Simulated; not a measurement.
## Single-point calculation of TiO2

System: TiO2 (6 atoms in the cell).
Method: DFT PBE+U, scalar-relativistic, plane waves, PAW, Ueff = 4 eV on Ti d, no spin polarisation.

The structure derives from an entry of the Crystallography Open Database. Figures and captions count atoms from 1; the log counts them from 0 in places.

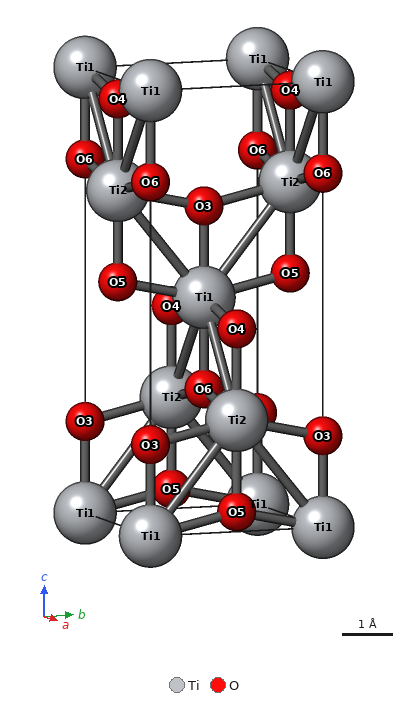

*The input geometry (ball-and-stick view of the cell 2 times as large as that of the calculation, set on its symmetry axes, seen slightly off an axis; atoms are numbered from 1 in the order of the input).*

## Input file
```yaml
crystal:
  lattice:
    - [-1.8452, 1.8452, 4.4977]
    - [1.8452, -1.8452, 4.4977]
    - [1.8452, 1.8452, -4.4977]
  atoms:
    - { symbol: Ti, position: [0.0, 0.0, 0.0] }
    - { symbol: Ti, position: [0.75, 0.25, 0.5] }
    - { symbol: O, position: [0.2052682436, 0.2052682436, 0.0] }
    - { symbol: O, position: [0.9552682436, 0.4552682436, 0.5] }
    - { symbol: O, position: [0.5447317564, 0.0447317564, 0.5] }
    - { symbol: O, position: [0.7947317564, 0.7947317564, 0.0] }
basis:
  ecutwfc: 520.0
kpoints:
  mp_grid: { grid: [8, 8, 8] }
hamiltonian:
  xc: pbe
  hubbard: { sites: [{ species: Ti, l: d, u_eff: 4.0 }] }
scf:
  occupations: { method: gaussian, width: 0.05 }
output:
  forces: true
  stress: true
  eigenvalues: true
  write_density: true
  write_potential: true
  elf: true
  volumetric_format: npy
```

Launched with:
```bash
dft run input.yaml --threads 2 --pin off --max-ram 4096MiB --backend cpu --events-out ev --progress --plain --runs-dir out
```

## Log
```
Ti: projections on atomic orbitals take those of the free atom [Ne] 3s2 3p6 3d2 4s2, of charge +0.00 (hamiltonian.pseudopotentials.projection_atoms); the dataset's partial waves leave at most 4.1e-7 of an orbital's norm unspanned inside its sphere
O: projections on atomic orbitals take those of the free atom [He] 2s2 2p4, of charge +0.00 (hamiltonian.pseudopotentials.projection_atoms); the dataset's partial waves leave at most 1.9e-8 of an orbital's norm unspanned inside its sphere
Engine: dft, x86_64-unknown-linux-gnu
Pseudopotentials: kind: paw
Pseudopotential: Ti, paw, valence charge 12, recommended cutoff 420 eV (normal), Ti.paw
Pseudopotential: O, paw, valence charge 6, recommended cutoff 420 eV (normal), O.paw
Functional definition: PBE
  parameter kappa = 0.804
  parameter beta = 0.06672455060314922
  exchange = pbe_x(kappa = kappa, mu = beta*pi^2/3)
  correlation = pbe_c(beta = beta)
Crystal: 6 atoms, lattice volume = 61.254 Å³
Basis set: ecut = 520 eV, 1669 PW (Γ), exchange–correlation on 80×80×80 points (8 copies of the dense FFT grid, shifted against one another)
Bands: 30, of which v1, the nominal top of the filled ones, is band 24 counted from 1 (23 counted from 0)
Symmetry: 16 space group operations
Space group: I41/amd (ITA 141), of the structure as read, at distance tolerance 3.9e-5 Å
k-points: 59 of 512
Non-local potential: Ti, projectors of the file, l = 0: 3, l = 1: 2, l = 2: 3, l = 3: 1
Non-local potential: O, projectors of the file, l = 0: 2, l = 1: 2, l = 2: 1
PAW form: soft (Blöchl's): semilocal exchange-correlation on the pseudo side does not see the compensation charge
PAW one-centre angular grid: Ti, 590 points (default); XC on 64 Gauss nodes
PAW one-centre angular grid: O, 110 points (default); XC on 64 Gauss nodes
Initial density: superposition of atomic densities (chi_scale 0.1, normalization cell, long waves of neutral atoms under a Hubbard term (reshape's long-wave potential 0.00 eV rms, cloud 2.26 Å wide))
Initial wavefunctions: pseudopotential atomic-orbital guess
Functional: x = pbe(κ = 0.804, μ = 0.2195149727645171), c = pbe(β = 0.06672455060314922)
SCF iter   1: F=—  HF=-7271.074167 eV  |F-HF|=—  |Δ(HF+E_count)|=         —  Δρ=1.12e-1  dr2=7.49e0  ethr=3.10e-3  ⟨swp⟩=5.9  Hψ=7237  notcnv=0
preconditioner: auto → none  [insulator: Δε(μ)=4.024 eV  Ē_g=11.549 eV  σ=0.050 eV  W_gap=1.00  n_scr=14 (ndim 8)  ℏωp=26.8 eV  f_vac=0.000  D(μ)=0.00/eV (n_scr^D=0)  ε∞_Penn≈6.4]
SCF iter   2: F=—  HF=-7270.601036 eV  |F-HF|=—  |Δ(HF+E_count)|=   4.73e-1  Δρ=1.15e-1  dr2=6.67e0  ethr=3.10e-3  ⟨swp⟩=4.0  Hψ=5102  notcnv=0  defer=102
SCF iter   3: F=—  HF=-7269.511183 eV  |F-HF|=—  |Δ(HF+E_count)|=    1.09e0  Δρ=2.96e-2  dr2=4.79e-1  ethr=3.10e-3  ⟨swp⟩=3.9  Hψ=3778  notcnv=0  defer=100
SCF iter   4: F=—  HF=-7269.521967 eV  |F-HF|=—  |Δ(HF+E_count)|=   1.08e-2  Δρ=1.03e-2  dr2=3.58e-2  ethr=9.97e-4  ⟨swp⟩=2.2  Hψ=2712  notcnv=0  defer=98
SCF iter   5: F=—  HF=-7269.548171 eV  |F-HF|=—  |Δ(HF+E_count)|=   2.62e-2  Δρ=2.05e-3  dr2=1.21e-3  ethr=7.45e-5  ⟨swp⟩=2.0  Hψ=2869  notcnv=0  defer=98
SCF iter   6: F=—  HF=-7269.548805 eV  |F-HF|=—  |Δ(HF+E_count)|=   6.34e-4  Δρ=3.35e-4  dr2=5.12e-5  ethr=2.52e-6  ⟨swp⟩=2.1  Hψ=2443  notcnv=0  defer=98
SCF iter   7: F=—  HF=-7269.548803 eV  |F-HF|=—  |Δ(HF+E_count)|=   2.59e-6  Δρ=1.10e-4  dr2=6.71e-6  ethr=1.07e-7  ⟨swp⟩=2.1  Hψ=2518  notcnv=0  defer=98
SCF iter   8: F=-7269.548802 eV  HF=-7269.548802 eV  |F-HF|=5.23e-8  |Δ(HF+E_count)|=   9.60e-7  Δρ=1.30e-5  dr2=6.13e-8  ethr=2.08e-10  ⟨swp⟩=12.9  Hψ=13902  notcnv=0
SCF 1 converged in 8 iterations: F = -7269.548802 eV  dr2 = 6.13e-8
  greatest PAW one-centre occupation: 0.999 electrons in one spin orbital (limit 2), on the Ti atom at site 1 (counted from 0), in its partial waves of l = 0
SCF converged after 8 iterations
Free energy (F): -7269.548802 eV
Harris-Foulkes:  -7269.548802 eV  (|F-HF|=5.23e-8)
Internal energy: -7269.548802 eV  (E = F + TS)
E sigma→0 (E₀):  -7269.548802 eV
Fermi energy:    10.496595 eV
--- Per-component energies (eV) ---
  E_band       = -386.758845
  E_kinetic    = 1269.024599
  E_local      = -3454.493259  (includes V_loc(G=0)·N_el)
  E_nonlocal   = 196.340506
  E_hartree    = 1353.877956
  E_xc         = -497.996530
  E_vxc        = -631.116257  (∫ρ·V_xc dr)
  E_hubbard    = 6.659113  (on-site DFT+U / exact-exchange correction)
  E_vhub       = 4.552792  (the Hubbard potential's part of the band-sum identity)
  E_paw        = -2724.755332  (= ΣΔE_a)
  E_vpaw       = -478.823632  (= ΣTr[D̂ρ^β])
  E_aug_tail   = 0.003123  (compensation charges beyond the density's cutoff)
  E_ewald      = -3418.208979
  E_smearing   = -0.000000  (= −TS)
  E_closure    = -0.000000  (closes the sum)
  Σ components = -7269.548802   (vs F -7269.548802, Δ=0.00e0)
--- Forces (eV/Å), atoms counted from 1 ---
  atom   1  Ti    -0.00000000     0.00000000    -0.00000000
  atom   2  Ti     0.00000000     0.00000000     0.00000000
  atom   3  O      0.00000000     0.00000000     2.25517187
  atom   4  O     -0.00000000     0.00000000     2.25517187
  atom   5  O     -0.00000000     0.00000000    -2.25517187
  atom   6  O      0.00000000    -0.00000000    -2.25517187
  max |Σ_I F_I| component: 8.88e-16 eV/Å
--- Stress (GPa, compression-positive) ---
       34.549467      -0.000000       0.000000
       -0.000000      34.549467      -0.000000
        0.000000      -0.000000      61.728578
  P = ⅓ Tr σ = 43.6092 GPa (436.092 kbar)
--- Band table (eV; the first three rows and the last of 59) ---
  k-point 0: bands = ["-47.7390", "-47.6275", "-24.4407", "-24.0062", "-24.0062", "-23.8853", "-23.8853", "-23.8158", "-9.1484", "-7.8391", "-7.4903", "-7.1619", "4.5205", "4.8212", "4.8212", "5.5216", "6.6332", "6.6391", "6.6391", "8.3540", "8.4502", "8.4502", "8.5166", "8.5166", "12.0125", "12.9818", "14.1606", "14.1606", "14.1733", "14.1733"]
  k-point 1: bands = ["-47.7335", "-47.6311", "-24.4355", "-24.0565", "-24.0165", "-23.9072", "-23.8841", "-23.7978", "-8.9747", "-7.7412", "-7.4224", "-7.1102", "4.4991", "4.5167", "4.6605", "5.5363", "6.3784", "6.7897", "6.8379", "7.7781", "8.0542", "8.1181", "8.3368", "8.6825", "12.5857", "13.0471", "13.4628", "13.9146", "13.9269", "14.1267"]
  k-point 2: bands = ["-47.7183", "-47.6411", "-24.4208", "-24.1588", "-24.0399", "-23.9601", "-23.8757", "-23.7819", "-8.5169", "-7.5229", "-7.2499", "-6.9925", "4.0649", "4.3597", "4.4376", "5.7121", "5.9227", "6.4630", "6.5230", "6.8600", "7.0813", "7.9129", "8.5411", "8.6615", "13.0863", "13.0951", "13.4880", "13.7515", "13.9027", "14.3635"]
  k-point 58: bands = ["-47.6834", "-47.6834", "-24.1378", "-24.1378", "-24.0461", "-24.0461", "-23.8463", "-23.8463", "-8.2931", "-8.2931", "-7.5763", "-7.5763", "4.9139", "4.9139", "4.9714", "4.9714", "6.6194", "6.6194", "7.6413", "7.6413", "7.8171", "7.8171", "8.9801", "8.9801", "12.4761", "12.4761", "13.9574", "13.9574", "14.4794", "14.4794"]
Occupation matrices written to [file]
```

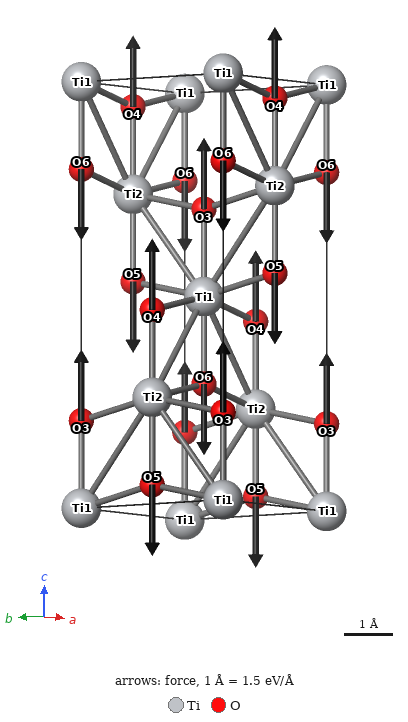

*Forces on the atoms as black arrows (ball-and-stick view of the cell 2 times as large as that of the calculation, set on its symmetry axes, seen at an oblique angle; atoms are numbered from 1 in the order of the input).*

The largest act on all 4 O atoms (2.26 eV/Å). The geometry is not a stationary point of this energy.

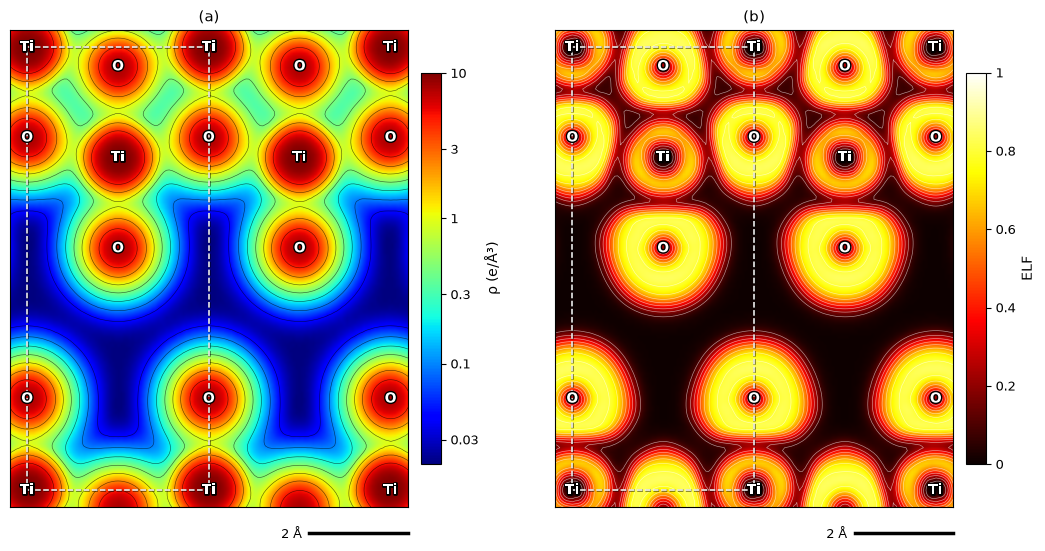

*(a) valence charge density (pseudo); (b) electron localisation function on the (010) plane of the conventional cell.*

The plane passes through Ti and O nuclei. Ti–O (1.85 Å): ρ is about 0.96 e/Å³ halfway; the ELF is about 0.25 at the midpoint. Ti–Ti (2.91 Å): the density is about 0.33 e/Å³ at the midpoint; the ELF is about 0.10 at the midpoint. Ti–O (1.89 Å): ρ at the midpoint is about 0.83 e/Å³; the ELF is about 0.20 at the midpoint. Away from the nuclei the density in this plane falls to 0.02 e/Å³ at its lowest. The strong features right at Ti lie inside the PAW spheres (semicore, d or f shells) and say nothing about bonding. In a PAW calculation such maps are meaningful between the atoms, not at the nuclei.

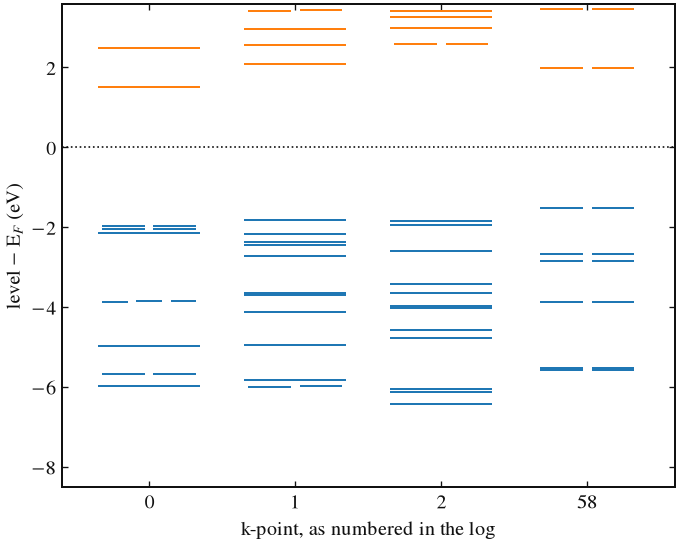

*Kohn–Sham levels near the Fermi level (dotted) at the few k-points that the log prints; levels within 0.02 eV of each other stand side by side.*

Among these points the highest filled and lowest empty levels are 3.03 eV apart, which is the gap on the mesh.

## Summary

| quantity | value |
| --- | --- |
| outcome | converged |
| space group (tolerance 0.01 Å) | I4₁/amd (141) |
| electrons treated | 48 |
| free energy | −7269.5488 eV |
| Fermi energy | 10.497 eV |
| gap on the k-point mesh | 3.03 eV |
| pressure | 43.61 GPa |
| largest force (length of the vector) | 2.255 eV/Å |
| hardware | 2 threads of Intel Xeon @ 2.50GHz (Skylake/Cascade Lake), 189 GiB of memory available, shared host |
| wall time | 21 s (CPU time 39 s) |
| peak memory | 0.58 GiB |
